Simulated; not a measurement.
# C₂H₉AlOSi: one molecule under many settings, part 2 of 2

Gaussian basis; the settings change from run to run. The steps go on from the part before.

## 7. PBE0-DH/aug-cc-pVTZ

Set apart from the defaults: multiplicity 3, a grid of angular degree 23, a point charge of 0.50 e beside it, relativity set to scalar.

Input file in.yaml:

```yaml
crystal:
  periodic: [false, false, false]
  atoms:
    - {symbol: C, position_ang: [-1.411833, 1.068657, 0.608941]}
    - {symbol: C, position_ang: [-0.160273, 0.274122, 0.819101]}
    - {symbol: Al, position_ang: [1.675171, 0.888103, 0.558512]}
    - {symbol: O, position_ang: [0.442577, -0.116931, -0.543959]}
    - {symbol: Si, position_ang: [0.122612, -1.599394, -1.232788]}
    - {symbol: H, position_ang: [-1.791471, 1.373201, 1.588570]}
    - {symbol: H, position_ang: [-2.205841, 0.502697, 0.108556]}
    - {symbol: H, position_ang: [-1.219874, 1.977173, 0.034214]}
    - {symbol: H, position_ang: [-0.335333, -0.657148, 1.364049]}
    - {symbol: H, position_ang: [1.905476, 2.342776, -0.030323]}
    - {symbol: H, position_ang: [2.863723, -0.048457, 1.039663]}
    - {symbol: H, position_ang: [0.527773, -2.677680, -0.297130]}
    - {symbol: H, position_ang: [0.906977, -1.661588, -2.486847]}
    - {symbol: H, position_ang: [-1.332584, -1.694832, -1.501460]}
basis:
  gaussian: {orbitals: aug-cc-pVTZ, final_grid: {core_spheres: 8, valence_spheres: 7, degree: 23}, point_charges: [{charge: 0.50, position_ang: [5.656, -0.761, -0.548]}]}
magnetization: {spin_polarized: true, initial_magnetization: 2}
hamiltonian: {xc: {name: PBE0-DH}, pseudopotentials: {relativity: scalar}}
output: {forces: true}
```

Launch:

```
$ dft run in.yaml --threads 4 --pin off --events-out ev --progress --plain --max-ram 10444MiB
```

Output, shortened:

```text
Functional definition: PBE0-DH
  name "PBE0-DH"
  cite "Brémond & Adamo, J. Chem. Phys. 135, 024106 (2011) doi:10.1063/1.3604569"
  cite "Perdew, Burke & Ernzerhof, Phys. Rev. Lett. 77, 3865 (1996) doi:10.1103/PhysRevLett.77.3865"
[...]
2501 factors; integrals over basis functions are off by at most 1.3e-3 eV
[...]
mean field -18751.64535667 eV, -689.1102565360 hartree, gradient 8.3e-6 eV, S^2 2.008034; 8 other end points of the search recorded, 0 dependent functions left out
13 core orbitals not correlated: weight in the atoms' cores, before any rotation towards them, 1.000 or more for the frozen orbitals, at most 0.000 for the correlated occupied ones
reference -18751.64543414 eV, -689.1102593830 hartree; 16, 14 occupied and 416, 418 virtual orbitals, 2501 factors
second order -26.94930010 eV of doubles, -0.00000000 eV of singles
[...]
Atom 4 at     0.122612    -1.599394    -1.232788 Å, force     0.169646    -1.635268    -0.945704 eV/Å
Atom 5 at    -1.791471     1.373201     1.588570 Å, force    -0.034704    -0.047401    -0.177134 eV/Å
Atom 6 at    -2.205841     0.502697     0.108556 Å, force     0.443129    -0.328434     0.011853 eV/Å
Atom 7 at    -1.219874     1.977173     0.034214 Å, force    -0.044268    -0.163458    -0.025422 eV/Å
Atom 8 at    -0.335333    -0.657148     1.364049 Å, force     0.838450     0.374723     0.667926 eV/Å
Atom 9 at     1.905476     2.342776    -0.030323 Å, force    -0.501617    -0.066804     0.062727 eV/Å
Atom 10 at     2.863723    -0.048457     1.039663 Å, force    -0.299079    -0.181826     0.172292 eV/Å
Atom 11 at     0.527773    -2.677680    -0.297130 Å, force    -0.051788     0.171878     0.041842 eV/Å
Atom 12 at     0.906977    -1.661588    -2.486847 Å, force    -0.138245     0.037108     0.158677 eV/Å
Atom 13 at    -1.332584    -1.694832    -1.501460 Å, force     0.082844     0.204938     0.132972 eV/Å
Dipole moment:    -2.282764    -0.205143     0.141345 e Å
```

Run time: 3.6 min. Hardware: 4 threads of Arm Neoverse V1, shared host; peak memory 4 GiB.

Largest force 6.109 eV/Å, dipole 11.03 D, ⟨S²⟩ 2.008.

## 8. B2PLYP/def2-mTZVPP

Options: a grid of angular degree 47.

in.yaml, as its differences from that of step 7:

```diff
@@ -18,5 +18,3 @@
 basis:
-  gaussian: {orbitals: aug-cc-pVTZ, final_grid: {core_spheres: 8, valence_spheres: 7, degree: 23}, point_charges: [{charge: 0.50, position_ang: [5.656, -0.761, -0.548]}]}
-magnetization: {spin_polarized: true, initial_magnetization: 2}
-hamiltonian: {xc: {name: PBE0-DH}, pseudopotentials: {relativity: scalar}}
-output: {forces: true}
+  gaussian: {orbitals: def2-mTZVPP, final_grid: {core_spheres: 20, valence_spheres: 16, degree: 47}}
+hamiltonian: {xc: {name: B2PLYP}}
```

Same command.

Output, shortened:

```text
Functional definition: B2PLYP
  name "B2PLYP"
  cite "Grimme, J. Chem. Phys. 124, 034108 (2006) doi:10.1063/1.2148954"
  cite "Becke, Phys. Rev. A 38, 3098 (1988) doi:10.1103/PhysRevA.38.3098"
  cite "Lee, Yang & Parr, Phys. Rev. B 37, 785 (1988) doi:10.1103/PhysRevB.37.785"
[...]
1446 factors; integrals over basis functions are off by at most 1.6e-3 eV
[...]
mean field -18727.17656428 eV, -688.2110450010 hartree, gradient 3.4e-6 eV, S^2 0.000000; 0 other end points of the search recorded, 0 dependent functions left out
13 core orbitals not correlated: weight in the atoms' cores, before any rotation towards them, 1.000 or more for the frozen orbitals, at most 0.000 for the correlated occupied ones
reference -18727.17676782 eV, -688.2110524811 hartree; 15, 15 occupied and 128, 128 virtual orbitals, 1446 factors
second order -22.68895635 eV of doubles, -0.00000000 eV of singles
Total energy: -18733.30278604 eV, -688.4361794982 hartree
```

Run time: 4.7 s. Hardware: 4 threads of Arm Neoverse V1, shared host; peak memory 0.41 GiB.

## 9. BLYP/aug-pcseg-2

Set apart from the defaults: multiplicity 3, D3(BJ) dispersion.

in.yaml, as its differences from that of step 8:

```diff
@@ -18,3 +18,5 @@
 basis:
-  gaussian: {orbitals: def2-mTZVPP, final_grid: {core_spheres: 20, valence_spheres: 16, degree: 47}}
-hamiltonian: {xc: {name: B2PLYP}}
+  gaussian: {orbitals: aug-pcseg-2}
+magnetization: {spin_polarized: true, initial_magnetization: 2}
+hamiltonian: {xc: {name: BLYP}, dispersion: d3bj}
+output: {forces: true}
```

Launched as before.

Output, shortened:

```text
Functional definition: BLYP
  name "BLYP"
  cite "Becke, Phys. Rev. A 38, 3098 (1988) doi:10.1103/PhysRevA.38.3098"
  cite "Lee, Yang & Parr, Phys. Rev. B 37, 785 (1988) doi:10.1103/PhysRevB.37.785"
[...]
1802 factors; their error is unknown
[...]
mean field -18738.61793151 eV, -688.6315074915 hartree, gradient 1.5e-5 eV, S^2 2.003082; 8 other end points of the search recorded, 0 dependent functions left out
[...]
reference -18738.61849978 eV, -688.6315283752 hartree; 29, 27 occupied and 416, 418 virtual orbitals, 1802 factors
Total energy: -18739.29244799 eV, -688.6562955151 hartree
Atom 0 at    -1.411833     1.068657     0.608941 Å, force     0.641487     1.168019     1.060352 eV/Å
Atom 1 at    -0.160273     0.274122     0.819101 Å, force    -3.883818    -1.452028    -0.452742 eV/Å
Atom 2 at     1.675171     0.888103     0.558512 Å, force     3.092097     0.833559     0.002880 eV/Å
[...]
Atom 4 at     0.122612    -1.599394    -1.232788 Å, force     0.064565    -2.149361    -1.345411 eV/Å
Atom 5 at    -1.791471     1.373201     1.588570 Å, force    -0.229175     0.087573     0.039618 eV/Å
Atom 6 at    -2.205841     0.502697     0.108556 Å, force     0.170210    -0.404113    -0.160907 eV/Å
Atom 7 at    -1.219874     1.977173     0.034214 Å, force    -0.074707     0.091144    -0.207263 eV/Å
Atom 8 at    -0.335333    -0.657148     1.364049 Å, force     0.618937     0.127750     0.706354 eV/Å
Atom 9 at     1.905476     2.342776    -0.030323 Å, force    -0.405236     0.119864     0.073735 eV/Å
Atom 10 at     2.863723    -0.048457     1.039663 Å, force    -0.276575    -0.083964     0.102281 eV/Å
Atom 11 at     0.527773    -2.677680    -0.297130 Å, force    -0.019719     0.010019     0.125071 eV/Å
Atom 12 at     0.906977    -1.661588    -2.486847 Å, force    -0.040219    -0.081281    -0.003756 eV/Å
Atom 13 at    -1.332584    -1.694832    -1.501460 Å, force    -0.079893     0.131571     0.092326 eV/Å
Dipole moment:    -0.857901    -0.060182     0.026629 e Å
```

Run time: 67 s. Hardware: 4 threads of Arm Neoverse V1, shared host; peak memory 2 GiB.

Largest force 4.171 eV/Å, dipole 4.13 D, ⟨S²⟩ 2.003.

## 10. BLYP/cc-pVTZ

in.yaml, as its differences from that of step 9:

```diff
@@ -18,5 +18,4 @@
 basis:
-  gaussian: {orbitals: aug-pcseg-2}
-magnetization: {spin_polarized: true, initial_magnetization: 2}
-hamiltonian: {xc: {name: BLYP}, dispersion: d3bj}
+  gaussian: {orbitals: cc-pVTZ}
+hamiltonian: {xc: {name: BLYP}}
 output: {forces: true}
```

Launched as before.

Output, shortened:

```text
Functional definition: BLYP
  name "BLYP"
  cite "Becke, Phys. Rev. A 38, 3098 (1988) doi:10.1103/PhysRevA.38.3098"
  cite "Lee, Yang & Parr, Phys. Rev. B 37, 785 (1988) doi:10.1103/PhysRevB.37.785"
[...]
1583 factors; their error is unknown
[...]
mean field -18742.70928014 eV, -688.7818617806 hartree, gradient 1.3e-5 eV, S^2 0.000000; 0 other end points of the search recorded, 0 dependent functions left out
[...]
reference -18742.70973749 eV, -688.7818785877 hartree; 28, 28 occupied and 256, 256 virtual orbitals, 1583 factors
Total energy: -18742.70973749 eV, -688.7818785877 hartree
Atom 0 at    -1.411833     1.068657     0.608941 Å, force    -0.223777     0.150263     0.009230 eV/Å
Atom 1 at    -0.160273     0.274122     0.819101 Å, force    -0.184838     0.017309     0.678207 eV/Å
Atom 2 at     1.675171     0.888103     0.558512 Å, force     0.501607     0.286106     0.188990 eV/Å
[...]
Atom 4 at     0.122612    -1.599394    -1.232788 Å, force    -0.123073    -0.701202    -0.387262 eV/Å
Atom 5 at    -1.791471     1.373201     1.588570 Å, force    -0.087798     0.059756     0.144218 eV/Å
Atom 6 at    -2.205841     0.502697     0.108556 Å, force    -0.146647    -0.056265    -0.068944 eV/Å
Atom 7 at    -1.219874     1.977173     0.034214 Å, force    -0.009612     0.138518    -0.076886 eV/Å
Atom 8 at    -0.335333    -0.657148     1.364049 Å, force    -0.032045    -0.083271     0.091535 eV/Å
Atom 9 at     1.905476     2.342776    -0.030323 Å, force     0.020401     0.049546    -0.024762 eV/Å
Atom 10 at     2.863723    -0.048457     1.039663 Å, force     0.051990    -0.023995     0.014997 eV/Å
Atom 11 at     0.527773    -2.677680    -0.297130 Å, force     0.023297    -0.099973     0.048011 eV/Å
Atom 12 at     0.906977    -1.661588    -2.486847 Å, force     0.053031    -0.011827    -0.096357 eV/Å
Atom 13 at    -1.332584    -1.694832    -1.501460 Å, force    -0.096812    -0.028779    -0.033305 eV/Å
Dipole moment:    -0.417187    -0.282439    -0.060891 e Å
```

Wall time 3.7 s (4 threads of Arm Neoverse V1, shared host); peak memory 0.41 GiB.

Largest force 0.810 eV/Å, dipole 2.44 D.

## 11. The runs in one table

```tsv
level	charge	multiplicity	geometry	functions	energy (eV)	time
rPW86-PBE/def2-mTZVP	0	1	relaxed	133	-18762.848	42 s
r2SCAN/def2-TZVPD	0	1	relaxed	281	-18740.882	4.4 s
BLYP/aug-pcseg-2	0	3	relaxed	445	-18739.296	45 s
RPA/x2c-TZVPPall	0	1	shaken	303	-18738.813	7 s
r2SCAN50/cc-pVDZ	1	2	shaken	123	-18726.735	8.5 s
PBE0-DH/aug-cc-pVTZ	0	3	relaxed, point charge	445	-18755.014	3.6 min
B2PLYP/def2-mTZVPP	0	1	relaxed	156	-18733.303	4.7 s
BLYP/aug-pcseg-2	0	3	relaxed	445	-18739.292	67 s
BLYP/cc-pVTZ	0	1	relaxed	284	-18742.710	3.7 s
```

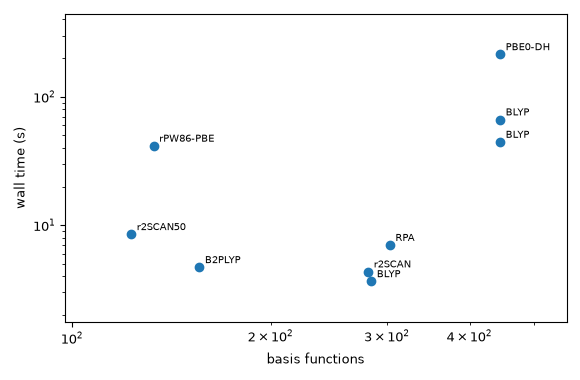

Wall time against the number of basis functions (shared host).

## 12. Results

The summary covers parts 1 to 2.

| quantity | value |
| --- | --- |
| runs | 9 |
| quickest | BLYP/cc-pVTZ, 3.7 s |
| slowest | PBE0-DH/aug-cc-pVTZ, 3.6 min |
| spread of total energies, same state and geometry | 29.5 eV |
| dipole, same state and geometry | 2.44 to 2.44 D |

**Reading.** Run time spans a factor of 58, from BLYP/cc-pVTZ to PBE0-DH/aug-cc-pVTZ. The jobs differ in tasks and options as well as level. The totals spread over 30 eV; they can't be compared across methods or bases. At the PBE0-D4/def2-TZVP geometry and in the same state, the sound runs without point charges leave forces up to 0.81 eV/Å (BLYP/cc-pVTZ).
